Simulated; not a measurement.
# Charge state −1 of W_Al in AlN (P6_3mc)

How does the lattice of AlN (P6_3mc) respond to W_Al at charge −1, and which states lie at the filling edge? The model is a cell of 72 host atoms with 1 Al taken out and 1 W put in.

Calculated with an electronic-structure code; plane-wave PAW DFT, r2SCAN; relaxation and single points of a defect supercell at fixed charge in a uniform background.

## 1. The starting structure

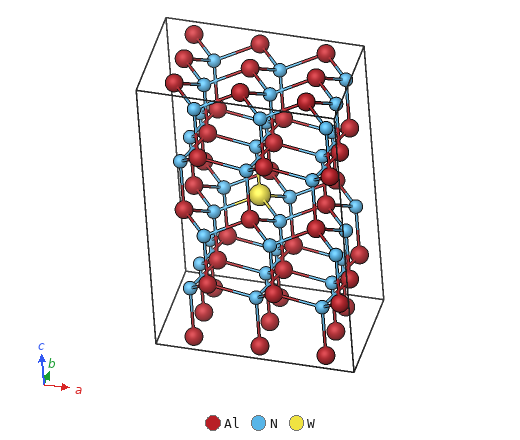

Start, viewed slightly off an axis; aluminium red, nitrogen blue, tungsten yellow. Some periodic images of atoms are drawn too.

The cell holds 72 atoms: 35 Al, 36 N and 1 W. Its edges and angles: a = 9.320 Å, b = 9.320 Å, c = 9.956 Å, α = 90.0°, β = 90.0°, γ = 120.0°. It derives from AlN (space group P6_3mc). Nearest the centre at fractional (0.444, 0.556, 0.500): W34 at 0.00 Å, N11 at 1.89 Å, N43 at 1.89 Å, N35 at 1.89 Å, N40 at 1.90 Å, Al9 at 3.07 Å, Al13 at 3.07 Å, Al41 at 3.07 Å. The cell carries charge −1.

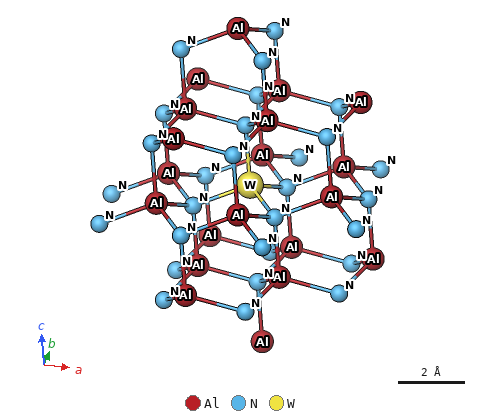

The atoms within 5 Å of the centre.

As a file:

```xyz
72
Lattice="9.3196 0.0000 0.0000 -4.6598 8.0710 0.0000 0.0000 0.0000 9.9565" Properties=species:S:1:pos:R:3 pbc="T T T"
Al    1.5533    0.8968    2.4852
Al    0.0000    1.7936    4.9743
N     1.5533    0.8968    4.3848
N     0.0000    1.7936    1.8957
Al    1.5533    0.8968    7.4634
Al    0.0000    1.7936    9.9525
N     1.5533    0.8968    9.3631
N     0.0000    1.7936    6.8739
Al    0.0000    3.5871    2.4852
Al   -1.5533    4.4839    4.9743
N     0.0000    3.5871    4.3848
N    -1.5533    4.4839    1.8957
Al    0.0000    3.5871    7.4634
Al   -1.5533    4.4839    9.9525
N     0.0000    3.5871    9.3631
N    -1.5533    4.4839    6.8739
Al   -1.5533    6.2774    2.4852
Al   -3.1065    7.1742    4.9743
N    -1.5533    6.2774    4.3848
N    -3.1065    7.1742    1.8957
Al   -1.5533    6.2774    7.4634
Al   -3.1065    7.1742    9.9525
N    -1.5533    6.2774    9.3631
N    -3.1065    7.1742    6.8739
Al    4.6598    0.8968    2.4852
Al    3.1065    1.7936    4.9743
N     4.6598    0.8968    4.3848
N     3.1065    1.7936    1.8957
Al    4.6598    0.8968    7.4634
Al    3.1065    1.7936    9.9525
N     4.6598    0.8968    9.3631
N     3.1065    1.7936    6.8739
Al    3.1065    3.5871    2.4852
W     1.5533    4.4839    4.9743
N     3.1065    3.5871    4.3848
N     1.5533    4.4839    1.8957
Al    3.1065    3.5871    7.4634
Al    1.5533    4.4839    9.9525
N     3.1065    3.5871    9.3631
N     1.5533    4.4839    6.8739
Al    1.5533    6.2774    2.4852
Al    0.0000    7.1742    4.9743
N     1.5533    6.2774    4.3848
N     0.0000    7.1742    1.8957
Al    1.5533    6.2774    7.4634
Al    0.0000    7.1742    9.9525
N     1.5533    6.2774    9.3631
N     0.0000    7.1742    6.8739
Al    7.7663    0.8968    2.4852
Al    6.2130    1.7936    4.9743
N     7.7663    0.8968    4.3848
N     6.2130    1.7936    1.8957
Al    7.7663    0.8968    7.4634
Al    6.2130    1.7936    9.9525
N     7.7663    0.8968    9.3631
N     6.2130    1.7936    6.8739
Al    6.2130    3.5871    2.4852
Al    4.6598    4.4839    4.9743
N     6.2130    3.5871    4.3848
N     4.6598    4.4839    1.8957
Al    6.2130    3.5871    7.4634
Al    4.6598    4.4839    9.9525
N     6.2130    3.5871    9.3631
N     4.6598    4.4839    6.8739
Al    4.6598    6.2774    2.4852
Al    3.1065    7.1742    4.9743
N     4.6598    6.2774    4.3848
N     3.1065    7.1742    1.8957
Al    4.6598    6.2774    7.4634
Al    3.1065    7.1742    9.9525
N     4.6598    6.2774    9.3631
N     3.1065    7.1742    6.8739
```

Known beforehand: the electronic dielectric constant, (4.49, 4.49, 4.72), and the static one, (8.15, 8.15, 9.65), computed on the host (DFPT, PBEsol, on the r2SCAN cell), and a cell off the functional's own equilibrium shifts the ionic part.

The cell's shortest repeat is 9.3 Å.

Spin is on, and the cell's moment is fixed at 2 μB.

## 2. Relaxation, r2SCAN

Each atom starts 0.05 Å or so off its site in a random direction: a symmetric start keeps its symmetry, and would miss off-centre moves and Jahn–Teller distortions. Forces are taken at one point at (¼, ¼, ¼). The cell holds 1 electron more than the neutral one, with a uniform background that keeps it neutral on the whole. The moment is locked at 2 μB to get this spin state; other moments, where tried, are runs of their own.

File qm1_M2.relax/input.yaml:

```yaml
crystal:
  lattice:
    - [9.31956554, 9.0e-08, 0.0]
    - [-4.65978284, 8.07098046, 0.0]
    - [0.0, 0.0, 9.95647772]
  atoms:
    - { symbol: Al, position: [0.22222222, 0.11111111, 0.24960167] }
    - { symbol: Al, position: [0.11111111, 0.22222222, 0.49960167] }
    - { symbol: "N", position: [0.22222222, 0.11111111, 0.44039833] }
    - { symbol: "N", position: [0.11111111, 0.22222222, 0.19039833] }
    - { symbol: Al, position: [0.22222222, 0.11111111, 0.74960167] }
    - { symbol: Al, position: [0.11111111, 0.22222222, 0.99960167] }
    - { symbol: "N", position: [0.22222222, 0.11111111, 0.94039833] }
    - { symbol: "N", position: [0.11111111, 0.22222222, 0.69039833] }
    - { symbol: Al, position: [0.22222222, 0.44444444, 0.24960167] }
    - { symbol: Al, position: [0.11111111, 0.55555556, 0.49960167] }
    - { symbol: "N", position: [0.22222222, 0.44444444, 0.44039833] }
    - { symbol: "N", position: [0.11111111, 0.55555556, 0.19039833] }
    - { symbol: Al, position: [0.22222222, 0.44444444, 0.74960167] }
    - { symbol: Al, position: [0.11111111, 0.55555556, 0.99960167] }
    - { symbol: "N", position: [0.22222222, 0.44444444, 0.94039833] }
    - { symbol: "N", position: [0.11111111, 0.55555556, 0.69039833] }
    - { symbol: Al, position: [0.22222222, 0.77777778, 0.24960167] }
    - { symbol: Al, position: [0.11111111, 0.88888889, 0.49960167] }
    - { symbol: "N", position: [0.22222222, 0.77777778, 0.44039833] }
    - { symbol: "N", position: [0.11111111, 0.88888889, 0.19039833] }
    - { symbol: Al, position: [0.22222222, 0.77777778, 0.74960167] }
    - { symbol: Al, position: [0.11111111, 0.88888889, 0.99960167] }
    - { symbol: "N", position: [0.22222222, 0.77777778, 0.94039833] }
    - { symbol: "N", position: [0.11111111, 0.88888889, 0.69039833] }
    - { symbol: Al, position: [0.55555556, 0.11111111, 0.24960167] }
    - { symbol: Al, position: [0.44444444, 0.22222222, 0.49960167] }
    - { symbol: "N", position: [0.55555556, 0.11111111, 0.44039833] }
    - { symbol: "N", position: [0.44444444, 0.22222222, 0.19039833] }
    - { symbol: Al, position: [0.55555556, 0.11111111, 0.74960167] }
    - { symbol: Al, position: [0.44444444, 0.22222222, 0.99960167] }
    - { symbol: "N", position: [0.55555556, 0.11111111, 0.94039833] }
    - { symbol: "N", position: [0.44444444, 0.22222222, 0.69039833] }
    - { symbol: Al, position: [0.55555556, 0.44444444, 0.24960167] }
    - { symbol: W, position: [0.44444444, 0.55555556, 0.49960167], spin: 2.0 }
    - { symbol: "N", position: [0.55555556, 0.44444444, 0.44039833] }
    - { symbol: "N", position: [0.44444444, 0.55555556, 0.19039833] }
    - { symbol: Al, position: [0.55555556, 0.44444444, 0.74960167] }
    - { symbol: Al, position: [0.44444444, 0.55555556, 0.99960167] }
    - { symbol: "N", position: [0.55555556, 0.44444444, 0.94039833] }
    - { symbol: "N", position: [0.44444444, 0.55555556, 0.69039833] }
    - { symbol: Al, position: [0.55555556, 0.77777778, 0.24960167] }
    - { symbol: Al, position: [0.44444444, 0.88888889, 0.49960167] }
    - { symbol: "N", position: [0.55555556, 0.77777778, 0.44039833] }
    - { symbol: "N", position: [0.44444444, 0.88888889, 0.19039833] }
    - { symbol: Al, position: [0.55555556, 0.77777778, 0.74960167] }
    - { symbol: Al, position: [0.44444444, 0.88888889, 0.99960167] }
    - { symbol: "N", position: [0.55555556, 0.77777778, 0.94039833] }
    - { symbol: "N", position: [0.44444444, 0.88888889, 0.69039833] }
    - { symbol: Al, position: [0.88888889, 0.11111111, 0.24960167] }
    - { symbol: Al, position: [0.77777778, 0.22222222, 0.49960167] }
    - { symbol: "N", position: [0.88888889, 0.11111111, 0.44039833] }
    - { symbol: "N", position: [0.77777778, 0.22222222, 0.19039833] }
    - { symbol: Al, position: [0.88888889, 0.11111111, 0.74960167] }
    - { symbol: Al, position: [0.77777778, 0.22222222, 0.99960167] }
    - { symbol: "N", position: [0.88888889, 0.11111111, 0.94039833] }
    - { symbol: "N", position: [0.77777778, 0.22222222, 0.69039833] }
    - { symbol: Al, position: [0.88888889, 0.44444444, 0.24960167] }
    - { symbol: Al, position: [0.77777778, 0.55555556, 0.49960167] }
    - { symbol: "N", position: [0.88888889, 0.44444444, 0.44039833] }
    - { symbol: "N", position: [0.77777778, 0.55555556, 0.19039833] }
    - { symbol: Al, position: [0.88888889, 0.44444444, 0.74960167] }
    - { symbol: Al, position: [0.77777778, 0.55555556, 0.99960167] }
    - { symbol: "N", position: [0.88888889, 0.44444444, 0.94039833] }
    - { symbol: "N", position: [0.77777778, 0.55555556, 0.69039833] }
    - { symbol: Al, position: [0.88888889, 0.77777778, 0.24960167] }
    - { symbol: Al, position: [0.77777778, 0.88888889, 0.49960167] }
    - { symbol: "N", position: [0.88888889, 0.77777778, 0.44039833] }
    - { symbol: "N", position: [0.77777778, 0.88888889, 0.19039833] }
    - { symbol: Al, position: [0.88888889, 0.77777778, 0.74960167] }
    - { symbol: Al, position: [0.77777778, 0.88888889, 0.99960167] }
    - { symbol: "N", position: [0.88888889, 0.77777778, 0.94039833] }
    - { symbol: "N", position: [0.77777778, 0.88888889, 0.69039833] }
  host:
    repeats: [3, 3, 2]
    atoms:
      - { symbol: Al, position: [0.66666667, 0.33333333, 0.49920333] }
      - { symbol: Al, position: [0.33333333, 0.66666667, 0.99920333] }
      - { symbol: "N", position: [0.66666667, 0.33333333, 0.88079667] }
      - { symbol: "N", position: [0.33333333, 0.66666667, 0.38079667] }
total_charge: -1
basis:
  ecutwfc: 500
  xc_grid: 2
hamiltonian:
  xc: r2scan
  pseudopotentials: { kind: paw, paw: { folder: soft_1 } }
kpoints:
  mp_grid: { grid: [1, 1, 1], shift: [0.25, 0.25, 0.25] }
magnetization:
  spin_polarized: true
  initial_magnetization: 2
  spin_locking: { lock_magnetization: hard }
scf:
  occupations: { method: fixed }
  max_iter: 60
output:
  forces: true
  charged_corrections:
    epsilon: [4.49, 4.49, 4.72]
    static_epsilon: [8.15, 8.15, 9.65]
    defect_position: [0.444444, 0.555556, 0.499602]
relax:
  f_tol: 0.02
  max_steps: 80
  random_displacement: { amplitude: 0.05, seed: 3308 }
checkpoint:
  write: "../qm1_M2.relax.run"
  compress: false
  write_wavefunctions: true
  write_every: 100000
```

On the command line:

```sh
> dft run input.yaml --threads 8 --pin off --max-ram 15073MiB --backend cpu --events-out ev --progress --plain --runs-dir out
```

Numbers of over 12 decimals in the logs are rounded to 6 here.

The log of the run:

```text
[... repeated set-up lines and file paths are left out, and long positions are rounded to six places ...]
Warning: This run holds its total moment fixed (magnetization.spin_locking.lock_magnetization: hard) and mixes its density by anderson or broyden (scf.mixing.algorithm, typed or taken by auto). [...]
Engine: dft, aarch64-unknown-linux-gnu
Pseudopotentials: kind: paw
Pseudopotential: Al, paw, valence charge 3, recommended cutoff 500 eV (meta_gga), soft_1/Al.paw
Pseudopotential: N, paw, valence charge 5, recommended cutoff 500 eV (meta_gga), soft_1/N.paw
Pseudopotential: W, paw, valence charge 14, recommended cutoff 500 eV (meta_gga), soft_1/W.paw
Functional definition: r2SCAN
  parameter k0 = 0.174
  parameter k1 = 0.065
  parameter a1 = 4.9479
  exchange = r2scan_x(k0 = k0, k1 = k1, a1 = a1)
  correlation = r2scan_c
Crystal: 72 atoms, lattice volume = 748.907 Å³
Basis set: ecut = 500 eV, 18913 PW (Γ), exchange–correlation on 144×144×150 points (8 copies of the dense FFT grid, shifted against one another)
Bands: 223, of which v1, the nominal top of the filled ones, is band 150 counted from 1 (149 counted from 0)
Symmetry: 1 space group operations
k-points: 1
Non-local potential: Al, projectors of the file, l = 0: 2, l = 1: 2, l = 2: 1
Non-local potential: N, projectors of the file, l = 0: 2, l = 1: 2, l = 2: 1
Non-local potential: W, projectors of the file, l = 0: 3, l = 1: 2, l = 2: 2, l = 3: 1
PAW form: soft (Blöchl's): semilocal exchange-correlation on the pseudo side does not see the compensation charge
PAW frozen core: Al, regenerated for the run's functional (the file was generated under x = pbe(κ = 0.804, μ = 0.219515), c = pbe(β = 0.066725))
PAW frozen core: N, regenerated for the run's functional (the file was generated under x = pbe(κ = 0.804, μ = 0.219515), c = pbe(β = 0.066725))
PAW frozen core: W, regenerated for the run's functional (the file was generated under x = pbe(κ = 0.804, μ = 0.219515), c = pbe(β = 0.066725))
PAW one-centre angular grid: Al, 302 points (default); XC on 160 Gauss nodes
PAW one-centre angular grid: N, 302 points (default); XC on 160 Gauss nodes
PAW one-centre angular grid: W, 590 points (default); XC on 160 Gauss nodes
Initial density: superposition of atomic densities (chi_scale 0.1, normalization cell, long waves kept (reshape's long-wave potential 0.05 eV rms))
Starting moments: Σ|m| = 2 μB on 1 of 72 sites
Initial wavefunctions: pseudopotential atomic-orbital guess
Functional: x = r2scan, c = r2scan; τ floored in thin density (d = 2e-4 eV/Å³)
SCF iter   1: F=—  HF=-43294.678952 eV  |F-HF|=—  |Δ(HF+E_count)|=         —  Δρ=6.65e-2 (↑6.63e-2 ↓6.65e-2)  dr2=1.59e2  dr2_τ=4.86e0  dr2_m=5.61e-1  M=2.000 μB ∫|m|=2.942 μB  β_m=1.20  ethr=3.10e-3  ⟨swp⟩=4.5  Hψ=1457  notcnv=0  defer=132
preconditioner: auto → Resta (q_TF=auto, 2.342 Å⁻¹)  ε∞=3.4  [insulator: Δε(μ)=0.120 eV  Ē_g=15.105 eV  n_scr=162 (ndim 8)  ℏωp=23.2 eV  f_vac=0.000  ε∞_Penn≈3.4]
spin=Collinear: Resta preconditioning applied to the charge; magnetization (m = ρ↑ − ρ↓) channel mixes plain (no charge-response kernel on spin).
SCF iter   2: F=—  HF=-43264.584540 eV  |F-HF|=—  |Δ(HF+E_count)|=    3.01e1  Δρ=3.43e-2 (↑3.43e-2 ↓3.40e-2)  dr2=4.29e1  dr2_τ=3.87e-1  dr2_m=5.25e-2  M=2.000 μB ∫|m|=2.967 μB  β_m=1.20  ethr=3.10e-3  ⟨swp⟩=3.0  Hψ=778  notcnv=0  defer=141  κ⁻¹=1.0e0(r=1)
SCF iter   3: F=—  HF=-43260.721393 eV  |F-HF|=—  |Δ(HF+E_count)|=    3.86e0  Δρ=1.77e-2 (↑1.77e-2 ↓1.76e-2)  dr2=6.28e0  dr2_τ=7.35e-2  dr2_m=1.89e-2  M=2.000 μB ∫|m|=3.200 μB  β_m=1.20  ethr=3.10e-3  ⟨swp⟩=2.5  Hψ=772  notcnv=0  defer=140  κ⁻¹=8.2e-2(r=2)
SCF iter   4: F=—  HF=-43261.496942 eV  |F-HF|=—  |Δ(HF+E_count)|=   7.76e-1  Δρ=1.18e-2 (↑1.18e-2 ↓1.16e-2)  dr2=2.05e0  dr2_τ=3.02e-2  dr2_m=2.16e-3  M=2.000 μB ∫|m|=3.157 μB  β_m=1.20  ethr=2.09e-3  ⟨swp⟩=2.5  Hψ=542  notcnv=0  defer=139  κ⁻¹=7.4e-3(r=3)
[...]
Magnetization: 2.0000 μB (151.0000 up, 149.0000 down)
Absolute magnetization: 3.1711 μB (∫|ρ↑−ρ↓|, with the PAW one-centre terms)
Spin contamination: 0.8744 ħ² per cell (⟨S²⟩ above its minimum at these occupations)
Per-site moments (μB) at R_I (Å): [(0.000306438, 0.777194), (0.00871126, 0.766854), (0.022555, 0.769724), [... 69 left out ...]
Free energy (F): -43266.171723 eV
Harris-Foulkes:  -43266.171723 eV  (|F-HF|=1.75e-8)
Internal energy: -43266.171723 eV  (E = F + TS)
E sigma→0 (E₀):  -43266.171723 eV
Fermi energy:    10.733482 (↑ 10.502791, ↓ 10.733482) eV
--- Per-component energies (eV) ---
  E_band       = 222.062434
  E_kinetic    = 6106.632749
  E_local      = -8994.786695  (includes V_loc(G=0)·N_el)
  E_nonlocal   = 1541.912622
  E_hartree    = 3433.518251
  E_xc         = -3694.005420
  E_vxc        = -4482.717994  (∫ρ·V_xc dr)
  E_paw        = -29915.174809  (= ΣΔE_a)
  E_vpaw       = -1055.474038  (= ΣTr[D̂ρ^β])
  E_aug_tail   = 0.000399  (compensation charges beyond the density's cutoff)
  E_vtau       = 239.457761  (kinetic-family band-sum trace: ∫τ·v_τ [+ j·A + Jᵃ·Aᵃ] dr)
  E_ewald      = -11740.512549
  E_core_change = -3.756270  (= ΣΔE_core)
  E_smearing   = -0.000000  (= −TS)
  E_closure    = -0.000000  (closes the sum)
  E_deformation_potential = -17.553064  (in the stress; not in F)
  Σ components = -43266.171723   (vs F -43266.171723, Δ=0.00e0)
--- Forces (eV/Å), atoms counted from 1 ---
  atom   1  Al     0.00109621     0.00075322    -0.00037504
  atom   2  Al     0.00167895     0.00406148    -0.00038083
  [... 6 atoms left out ...]
  atom   9  Al     0.00187227    -0.00135233     0.00001462
  [... 1 atom left out ...]
  atom  11  N      0.00122237    -0.00150962    -0.00185933
  [... 1 atom left out ...]
  atom  13  Al    -0.00059424     0.00123516     0.00223245
  [... 20 atoms left out ...]
  atom  34  W      0.00542930     0.00283514    -0.00747271
  atom  35  N      0.00648668    -0.00461857     0.00264928
  [... 1 atom left out ...]
  atom  37  Al     0.00021315     0.00505458    -0.00171741
  [... 2 atoms left out ...]
  atom  40  N      0.00268289    -0.00273995     0.00374464
  atom  41  Al     0.00102184    -0.00168153    -0.00215266
  [... 1 atom left out ...]
  atom  43  N      0.00195267    -0.00715049     0.00197210
  [... 1 atom left out ...]
  atom  45  Al     0.00109116    -0.00133329    -0.00238434
  [... 27 atoms left out ...]
  max |Σ_I F_I| component: 7.65e-3 eV/Å
--- Charged-cell corrections in eV (Makov–Payne, q = -1.000 e, ε = [8.150, 8.150, 9.650]) ---
  F (periodic)     = -43266.171723  (uncorrected; the corrections below are reported, never added to it)
  E_corr1          = +0.262777  (monopole, q²α_M/2ε̄L, of the cell on which ε is isotropic)
  F Makov-Payne    = -43265.908945  (F + E_corr1; no measured alignment; for a localised charge, not one spread in a band: unchecked)
  no potential alignment in this run, which stands beside a crystal: run the host's input off dft write-host-input, and read the two finished runs by dft place-levels (neither reads a slab, a wire or a sheet, whose cell leaves a vacuum)
--- Band table (eV) ---
  k-point 0 ↑: bands = ["-65.8567", "-29.9660", "-29.8285", "-29.3920", [... 215 left out ...] "18.1476", "18.2471", "18.2922", "18.3682"]
  k-point 0 ↓: bands = ["-65.1145", "-28.9174", "-28.7562", "-28.3018", [... 215 left out ...] "18.1780", "18.2700", "18.3763", "18.4227"]
--- Relaxed structure (8 steps of the walk, 7 accepted, 0 SCFs on fresh bases) ---
  F+E_penalty+E_count = -43266.17172289 eV   max|allowed force component| = 7.923e-3 eV/Å
  atoms:
    - { symbol: Al, position: [0.222452, 0.111028, 0.248774] }
    - { symbol: Al, position: [0.114745, 0.222655, 0.501621] }
    [... 6 atoms left out ...]
    - { symbol: Al, position: [0.216378, 0.441780, 0.238703] }
    [... 1 atom left out ...]
    - { symbol: N, position: [0.189845, 0.429482, 0.423833] }
    [... 1 atom left out ...]
    - { symbol: Al, position: [0.221773, 0.443170, 0.750385] }
    [... 20 atoms left out ...]
    - { symbol: W, position: [0.414286, 0.539145, 0.504194] }
    - { symbol: N, position: [0.569571, 0.444187, 0.434106] }
    [... 1 atom left out ...]
    - { symbol: Al, position: [0.557119, 0.442795, 0.752731] }
    [... 2 atoms left out ...]
    - { symbol: N, position: [0.448172, 0.556809, 0.711376] }
    - { symbol: Al, position: [0.559056, 0.780297, 0.247442] }
    [... 1 atom left out ...]
    - { symbol: N, position: [0.570080, 0.792545, 0.432736] }
    [... 1 atom left out ...]
    - { symbol: Al, position: [0.556529, 0.780137, 0.752299] }
    [... 27 atoms left out ...]
[key lines of the parts left out:]
SCF converged after 2 iterations
```

Run time: 2.3 min. Hardware: 8 threads of Arm Neoverse V1, shared host; peak memory 2.8 GiB; 17 min of CPU time.

[end of part 1 of 2]

[Logs are printed without paths, hosts, clocks, repeated set-up lines and the standing remarks that a program may print on its own settings, such as how far it seeks lower states.]

[Hosts, paths, dates, database ids (printed as entryN), source tags and the programs' standing remarks are cut or masked in the printed files.]

[A defect's name tells the site on which it was built; relaxed atoms can leave that site.]

[For some hosts the program warned that the k-mesh of the response run may be too coarse for force constants and the static dielectric constant; such warnings are not shown here.]
